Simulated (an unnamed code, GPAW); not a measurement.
# CSeO (model structure): convergence and level of theory in optics

Settings are changed, step by step, from a base run on CSeO (model structure). The structure is a model built here, which may or may not match a known phase. It was built so: All S replaced by Se in the R3m structure of CSO. The cell is first relaxed with the unnamed code.

Main program and level: GPAW 26.7.0; DFT, LDA, plane-wave PAW (GPAW data sets), scalar-relativistic, RPA, optical limit.

## (1) Starting point

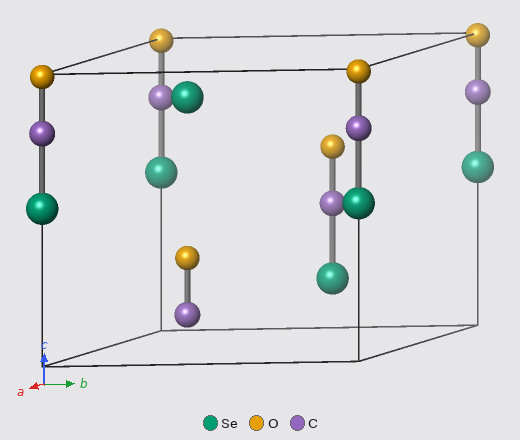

The cell as given, slightly off an axis (selenium teal, oxygen orange, carbon purple). This picture shows the conventional cell, with its axes. Bonds to atoms that aren't drawn are left out. Some periodic images of atoms are drawn too.

As a file:

```cif
data_structure
_symmetry_space_group_name_H-M 'P 1'
_symmetry_Int_Tables_number 1
_cell_length_a 4.5438
_cell_length_b 4.5438
_cell_length_c 4.5438
_cell_angle_alpha 99.736
_cell_angle_beta 99.736
_cell_angle_gamma 99.736
_cell_volume 89.22
loop_
_atom_site_label
_atom_site_type_symbol
_atom_site_fract_x
_atom_site_fract_y
_atom_site_fract_z
_atom_site_occupancy
Se1 Se 0.54100 0.54100 0.54100 1
O2 O 0.99149 0.99149 0.99149 1
C3 C 0.79770 0.79770 0.79770 1
```

## (2) Relaxation

Spectra hang on bond lengths, so the cell is first brought to its minimum.

This step: DFT, LDA, plane-wave PAW, default files, scalar-relativistic, relaxation (unnamed code).

input.yaml reads:

```yaml
crystal:
  lattice:
    - [3.4740248617, 2.005729189, 2.1341168]
    - [-3.4740248617, 2.005729189, 2.1341168]
    - [0.0, -4.0114583781, 2.1341168]
  atoms:
    - { symbol: Se, position: [0.541004, 0.541004, 0.541004] }
    - { symbol: O, position: [0.991493, 0.991493, 0.991493] }
    - { symbol: C, position: [0.797703, 0.797703, 0.797703] }
kpoints:
  mp_grid: { grid: [5, 5, 5] }
scf:
  occupations: { method: fermi_dirac, width: 0.05 }
hamiltonian:
  xc: lda
output:
  forces: true
  stress: true
relax:
  f_tol: 0.02
  max_steps: 50
  cell: {}
```

Run with:

```
$ dft run input.yaml --threads 1 --pin off --max-ram 4096MiB --backend cpu --events-out ev --progress --plain --runs-dir out
```

Numbers of over 12 decimals in the logs are rounded to 6 here.

The program printed:

```text
Engine: dft, aarch64-unknown-linux-gnu
Pseudopotentials: kind: paw
Pseudopotential: Se, paw, valence charge 16, recommended cutoff 420 eV (normal), Se.paw
Pseudopotential: O, paw, valence charge 6, recommended cutoff 420 eV (normal), O.paw
Pseudopotential: C, paw, valence charge 4, recommended cutoff 420 eV (normal), C.paw
Functional definition: SPW92
  exchange = slater_x
  correlation = pw_c
[...]
F+E_penalty+E_count = -6179.46139190 eV   max|allowed force component| = 4.185e-4 eV/Å   (the final SCF, on the basis selected at the relaxed cell)
  cell:  # Å, volume = 60.1807 Å³
    - [3.007016, 1.736102, 1.921298]
    - [-3.007016, 1.736102, 1.921298]
    - [0, -3.472203, 1.921298]
  atoms:
    - { symbol: Se, position: [0.513142, 0.513142, 0.513142] }
    - { symbol: O, position: [1.009143, 1.009143, 1.009143] }
    - { symbol: C, position: [0.807914, 0.807914, 0.807914] }
[key lines of the parts left out:]
SCF converged after 6 iterations
Free energy (F): -6179.461392 eV
Fermi energy:    3.876978 eV
P = ⅓ Tr σ = -0.0174 GPa (-0.174 kbar)
```

Run time: 38 s. Hardware: 1 thread of Arm Neoverse V1, shared host; peak memory 0.34 GiB.

Step by step:

```
step  energy less that of the first step (eV)  largest force component (eV/Å)  pressure (GPa)  volume (Å³)
   1                                   0.0000                          7.6734           -3.27        89.22
   2                                  -0.3232                          2.9949           -0.88        82.37
   3                                  -0.4209                          1.1235            0.89        72.94
   4                                  -0.4504                          0.5698            0.13        68.38
   5                                  -0.4670                          0.2459           -0.49        64.95
   6                                  -0.4758                          0.1546           -0.14        62.30
   7                                  -0.4753                          0.0148            0.03        62.74
   8                                  -0.4748                          0.0298           -0.04        62.96
   9                                  -0.4748                          0.0010            0.00        62.95
 10*                                  -0.4597                          0.0110           -0.36        62.95
  11                                  -0.4648                          0.0027           -0.19        61.80
  12                                  -0.4670                          0.0016           -0.06        61.13
  13                                  -0.4681                          0.0011            0.00        60.76
 14*                                  -0.4631                          0.0006           -0.10        60.76
  15                                  -0.4649                          0.0008            0.00        60.18
 16*                                  -0.4634                          0.0004           -0.02        60.18
```

Relaxation steps marked * repeat the geometry before them on a plane-wave basis chosen anew for their cell, so energy and pressure can jump there.

The run keeps the 6 symmetry operations that it works with, so distortions that break them were not tested.

```
     cell as run  before  after   change
           a (Å)   4.544  3.968  -12.7 %
           b (Å)   4.544  3.968  -12.7 %
           c (Å)   4.544  3.968  -12.7 %
           α (°)   99.74  98.53   -1.2 %
           β (°)   99.74  98.53   -1.2 %
           γ (°)   99.74  98.53   -1.2 %
volume (Å³/atom)   29.74  20.06  -32.5 %
```

The atoms that moved most (Å, as changes of fractional coordinates times the final cell):

```
atom     dx     dy      dz  length
 Se1  0.000  0.000  -0.161   0.161
  O2  0.000  0.000   0.102   0.102
  C3  0.000  0.000   0.059   0.059
```

Final coordinates:

```
Se O C
1.0
     3.00702    1.73610    1.92130
    -3.00702    1.73610    1.92130
     0.00000   -3.47220    1.92130
Se O C
1 1 1
Direct
  0.51314 0.51314 0.51314
  0.00914 0.00914 0.00914
  0.80791 0.80791 0.80791
```

The relaxation ends with a largest force component of 4.2e-4 eV/Å and a pressure of -0.02 GPa.

## (3) Ground state

The self-consistent density comes first; it also tells whether there is a gap, which decides the occupations and the need for a Drude term.

This step: DFT, LDA, plane-wave PAW (GPAW data sets), scalar-relativistic, ground state (GPAW 26.7.0).

gs.py reads:

```python
from ase import Atoms
from ase.dft.bandgap import bandgap
from gpaw import GPAW, PW, FermiDirac

atoms = Atoms(['Se', 'O', 'C'],
              cell=[[3.007016417764, 1.736101738237, 1.921297797415],
                    [-3.007016417764, 1.736101738237, 1.921297797415],
                    [0.000000000000, -3.472203476524, 1.921297797370]],
              scaled_positions=[[0.513142435000, 0.513142435000, 0.513142435000],
                                [0.009143298400, 0.009143298400, 0.009143298400],
                                [0.807914266600, 0.807914266600, 0.807914266600]],
              pbc=[True, True, True])
atoms.calc = GPAW(mode=PW(400), xc='LDA', kpts={'size': (6, 6, 6), 'gamma': True},
                  occupations=FermiDirac(0.05), maxiter=150, txt='gs.txt')
print('energy (eV)', atoms.get_potential_energy())
print('Fermi level (eV)', atoms.calc.get_fermi_level())
print('valence electrons', atoms.calc.get_number_of_electrons())
print('gap (eV)', bandgap(atoms.calc, output=None)[0])
print('direct gap (eV)', bandgap(atoms.calc, direct=True, output=None)[0])
atoms.calc.write('gs.gpw')
```

Run with:

```
$ OMP_NUM_THREADS=1 python gs.py
```

The program printed:

```text
__  _  _
 | _ |_)|_||  |
 |__||  | ||/\| - 26.7.0

Versions:
  Python: 3.12.14
  ASE:    3.29.0
  Numpy:  2.5.5
  Scipy:  1.18.1
  Libxc:  7.0.0

Input parameters:
  mode=PW(ecut=400.0),
  kpts=MonkhorstPack(size=(6, 6, 6), gamma=True),
  maxiter=150,
  occupations=Occupations(name='fermi-dirac', width=0.05, fixmagmom=False),
  xc=XC(name='LDA')

Diagonalizing LCAO Hamiltonian
Converting LCAO to pw mode

       C

[...]
|         10 |         5.247 |     0.000 |
|         11 |         8.619 |     0.000 |

Gap: 3.542 eV
Transition (v -> c):
  (s=0, k=19, n=7, [0.50, 0.00, 0.00]) -> (s=0, k=0, n=8, [0.00, 0.00, 0.00])
Direct/indirect transitions are different
Direct gap: 3.818 eV
Transition at: (s=0, k=0, n=7, [0.00, 0.00, 0.00])

--- standard output ---
energy (eV) -18.671237
Fermi level (eV) 2.206967
valence electrons 16.0
gap (eV) 3.541887
direct gap (eV) 3.817862
[key lines of the parts left out:]
Converged in 10 steps
Free energy:     -18.671237
dipole moment: (0.000000, 0.000000, -13.158553)  # |e|*Ang
```

Read-outs, printed or worked out from the files:

- energy: -18.67 eV
- Fermi energy: 2.207 eV
- gap on the k-mesh: 3.542 eV
- direct gap on the mesh: 3.818 eV
- electrons: 16

There is a gap, 3.54 eV on this mesh (points off the mesh can give less), so no carriers' term is needed.

## (4) Bands for the response

The response needs many more empty bands than the density does.

This step: DFT, LDA, plane-wave PAW (GPAW data sets), scalar-relativistic, bands at fixed density (GPAW 26.7.0).

nscf.py reads:

```python
from ase.dft.bandgap import bandgap
from gpaw import GPAW, FermiDirac

calc = GPAW('gs.gpw').fixed_density(kpts={'size': (9, 9, 9), 'gamma': True}, nbands=44, convergence={'bands': 38},
                                    occupations=FermiDirac(0.001), txt='nscf.txt')
print('gap (eV)', bandgap(calc, output=None)[0])
print('direct gap (eV)', bandgap(calc, direct=True, output=None)[0])
print('top band over the Fermi level (eV)', min(calc.get_eigenvalues(kpt=k)[37] for k in range(len(calc.get_ibz_k_points()))) - calc.get_fermi_level())
calc.write('full.gpw', mode='all')
```

Run with:

```
$ OMP_NUM_THREADS=1 python nscf.py
```

The program printed:

```text
Diagonalizing LCAO Hamiltonian
Converting LCAO to pw mode
convergence criteria:
- Maximum integral of absolute [eigenst]ate change: 4e-08 eV^2 / valence electron
maximum number of iterations: 150

SCF iterations
|iter     |      energy | eigst |  dens |
|iter:   1||             | +3.52 |       |
|iter:   2||             | +2.21 |       |
|iter:   3||             | +1.20 |       |
[...]
|iter:  11||             | -6.06 |       |
|iter:  12||             | -6.82 |       |
|iter:  13||             | -7.44c|       |
SCF steps: 13
  __  _  _
 | _ |_)|_||  |
 |__||  | ||/\| - 26.7.0

Versions:
  Python: 3.12.14
  ASE:    3.29.0
  Numpy:  2.5.5
  Scipy:  1.18.1
  Libxc:  7.0.0

Input parameters:
  mode=PW(ecut=400.0),
  convergence={'bands': 38},
  gpts=array([20, 20, 20]),
  kpts=MonkhorstPack(size=(9, 9, 9), gamma=True),
  maxiter=150,
  nbands=44,
  occupations=Occupations(name='fermi-dirac', width=0.001, fixmagmom=False),
  parallel={},
  xc=XC(name='LDA')

--- standard output ---
gap (eV) 3.546968
direct gap (eV) 3.813625
top band over the Fermi level (eV) 29.780874
```

Read-outs, printed or worked out from the files:

| Quantity | Value |
| --- | --- |
| gap on the k-mesh | 3.547 eV |
| direct gap on the mesh | 3.814 eV |

## (5) Dielectric function, RPA

Local fields let the induced charge screen the field inside the cell, which as a rule lowers ε, most along directions where the density is uneven.

This step: DFT, LDA, plane-wave PAW (GPAW data sets), scalar-relativistic, RPA, optical limit (GPAW 26.7.0).

df.py reads:

```python
from gpaw.response.df import DielectricFunction

df = DielectricFunction('full.gpw', frequencies={'type': 'nonlinear', 'domega0': 0.03, 'omega2': 8},
                        ecut=50,
                        eta=0.1,
                        nbands=38,
                        txt='df.txt')
for direction in ['x', 'z']:
    df.get_dielectric_function(xc='RPA', direction=direction, filename=f'df_{direction}.csv')
```

Run with:

```
$ OMP_NUM_THREADS=1 python df.py
```

The program printed:

```text
Using integrator: PointIntegrator
NonLinearFrequencyDescriptor(from 0.000 to 57.539 eV, 483 points)
Nonperiodic BCs:  [False False False]
Using integrator: PointIntegrator
NonLinearFrequencyDescriptor(from 0.000 to 57.539 eV, 483 points)
Nonperiodic BCs:  [False False False]

Calculating chi0 body with:
    Ground state adapter containing:
    Number of spins: 1
    Number of kpoints: 729
    Number of irreducible kpoints: 85
    Number of completely occupied states: 8
    Number of partially occupied states: 8

    Linear response parametrization:
    q_c: [0.0, 0.0, 0.0]
[...]
Calculating chi0 optical extensions with:
    Ground state adapter containing:
    Number of spins: 1
    Number of kpoints: 729
    Number of irreducible kpoints: 85
    Number of completely occupied states: 8
    Number of partially occupied states: 8

    Linear response parametrization:
    Number of frequency points: 483
    Planewave cutoff: 50.0
    Number of bands: 38
    Number of planewaves: 51
    Broadening (eta): 0.1
Integrating chi0 head and wings.

Symmetries of q_c:
    Direct symmetries (Uq -> q): 6
    Indirect symmetries (TUq -> q): 6
In total 12 allowed symmetries.

85 groups of equivalent kpoints. 88.340192% reduction.

Integral kind: spectral function wings
```

This step gave:

| Quantity | Value |
| --- | --- |
| electronic dielectric constant ε∞, mean over x, y and z (by symmetry where fewer were run) | 3.099 |
| main peak of Im epsilon, first axis | 12.69 eV |

The Im ε has structure finer than the step of the table below, so its rows give means over 2 eV, whole bins alone (the curve runs from 0 to 29.7 eV). Peaks (eV: height): E ∥ x 4.1: 1.91, 6.3: 1.10, 8.8: 2.27, 9.5: 2.61, 11.1: 2.50, 12.7: 2.74, 13.5: 2.12; E ∥ z 7.3: 15.2, 10.6: 6.16, 12.5: 6.06.

Values under the direct gap are tails of Lorentzian lines. Im ε against photon energy; means over each step:

```
photon energy (eV)   E ∥ x   E ∥ z
                 2  0.0211  0.0431
                 4    1.03    1.75
                 6   0.866    3.43
                 8    1.08    4.26
                10    2.00    2.76
                12    1.90    4.08
                14    1.67    1.66
                16    1.03   0.740
                18   0.676   0.392
                20   0.529   0.461
                22   0.402   0.271
                24   0.471   0.201
                26   0.353   0.184
                28   0.383   0.148
```

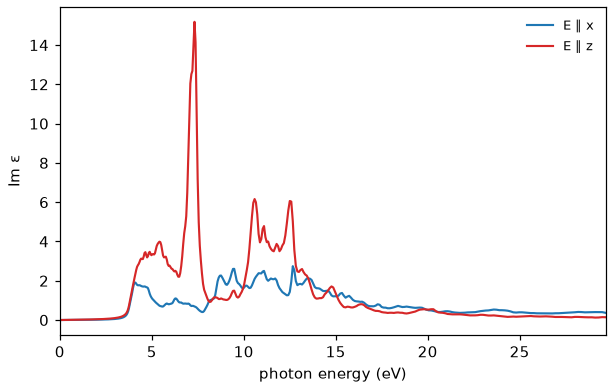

Im ε, plotted against photon energy.

## (6) Long-range kernel, α = 0.35 with scissors of 0.5 eV

The long-range kernel −α/q² adds an attraction of electron and hole with one typed parameter; it suits continuum excitons, not bound series.

This step: DFT, LDA, plane-wave PAW (GPAW data sets), scalar-relativistic, linear-response TDDFT with the long-range kernel, α = 0.35, optical limit (GPAW 26.7.0).

df.py reads:

```python
from gpaw.response.df import DielectricFunction

df = DielectricFunction('full.gpw', frequencies={'type': 'nonlinear', 'domega0': 0.03, 'omega2': 8},
                        ecut=50,
                        eta=0.1,
                        nbands=38,
                        eshift=0.5,
                        txt='df.txt')
for direction in ['x']:
    df.get_dielectric_function(xc='LR0.35', direction=direction, filename=f'df_{direction}.csv')
```

Run with:

```
$ OMP_NUM_THREADS=1 python df.py
```

The program printed:

```text
Using integrator: PointIntegrator
NonLinearFrequencyDescriptor(from 0.000 to 57.539 eV, 483 points)
Nonperiodic BCs:  [False False False]
Using integrator: PointIntegrator
NonLinearFrequencyDescriptor(from 0.000 to 57.539 eV, 483 points)
Nonperiodic BCs:  [False False False]

Calculating chi0 body with:
    Ground state adapter containing:
    Number of spins: 1
    Number of kpoints: 729
    Number of irreducible kpoints: 85
    Number of completely occupied states: 8
    Number of partially occupied states: 8

    Linear response parametrization:
    q_c: [0.0, 0.0, 0.0]
[...]
Calculating chi0 optical extensions with:
    Ground state adapter containing:
    Number of spins: 1
    Number of kpoints: 729
    Number of irreducible kpoints: 85
    Number of completely occupied states: 8
    Number of partially occupied states: 8

    Linear response parametrization:
    Number of frequency points: 483
    Planewave cutoff: 50.0
    Number of bands: 38
    Number of planewaves: 51
    Broadening (eta): 0.1
Integrating chi0 head and wings.

Symmetries of q_c:
    Direct symmetries (Uq -> q): 6
    Indirect symmetries (TUq -> q): 6
In total 12 allowed symmetries.

85 groups of equivalent kpoints. 88.340192% reduction.

Integral kind: spectral function wings
```

Numbers from this step:

```
electronic dielectric constant ε∞ along x                 : 2.578
main peak of Im epsilon, first axis                       : 13.18 eV
centre of weight of the strongest loss peak in the window : 18.47 eV
```

The Im ε has structure finer than the step of the table below, so its rows give means over 2 eV, whole bins alone (the curve runs from 0 to 29.7 eV). Peaks (eV: height): base run 4.1: 1.91, 6.3: 1.10, 8.8: 2.27, 9.5: 2.61, 11.1: 2.50, 12.7: 2.74, 13.5: 2.12; long-range kernel, α = 0.35 with scissors of 0.5 eV 4.6: 2.19, 6.8: 1.19, 9.2: 2.55, 10.0: 2.82, 11.6: 2.60, 13.2: 2.94.

The runs together. Table of Im ε by photon energy; means over each step:

```
photon energy (eV)  base run  long-range kernel, α = 0.35 with scissors of 0.5 eV
                 2    0.0211                                               0.0153
                 4      1.03                                                0.751
                 6     0.866                                                 1.12
                 8      1.08                                                0.860
                10      2.00                                                 2.12
                12      1.90                                                 2.00
                14      1.67                                                 1.86
                16      1.03                                                 1.13
                18     0.676                                                0.682
                20     0.529                                                0.580
                22     0.402                                                0.396
                24     0.471                                                0.478
                26     0.353                                                0.365
                28     0.383                                                0.367
```

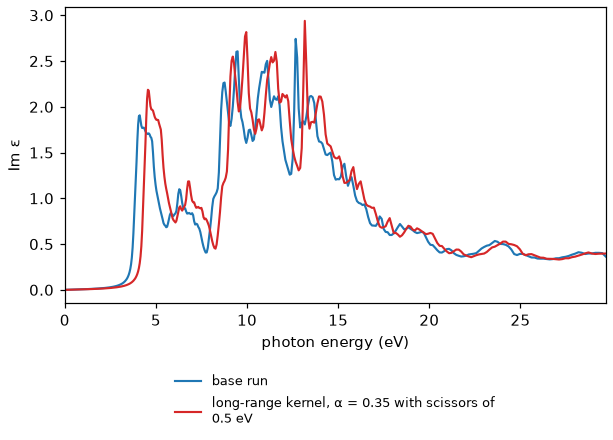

Im ε against photon energy.

ε∞ along x goes from 2.59 to 2.58 and the main peak goes from 12.7 to 13.2 eV. Kernel and scissors change together here, so their effects are mixed.

(Part 1 of 2 ends here.)

[Machine, clock and banner lines and Python warnings are left out of the logs.]

[Logs are printed without paths, hosts, clocks, repeated set-up lines and the standing remarks that a program may print on its own settings, such as how far it seeks lower states.]

[Hosts, paths, dates, database ids (printed as entryN), source tags and the programs' standing remarks are cut or masked in the printed files.]
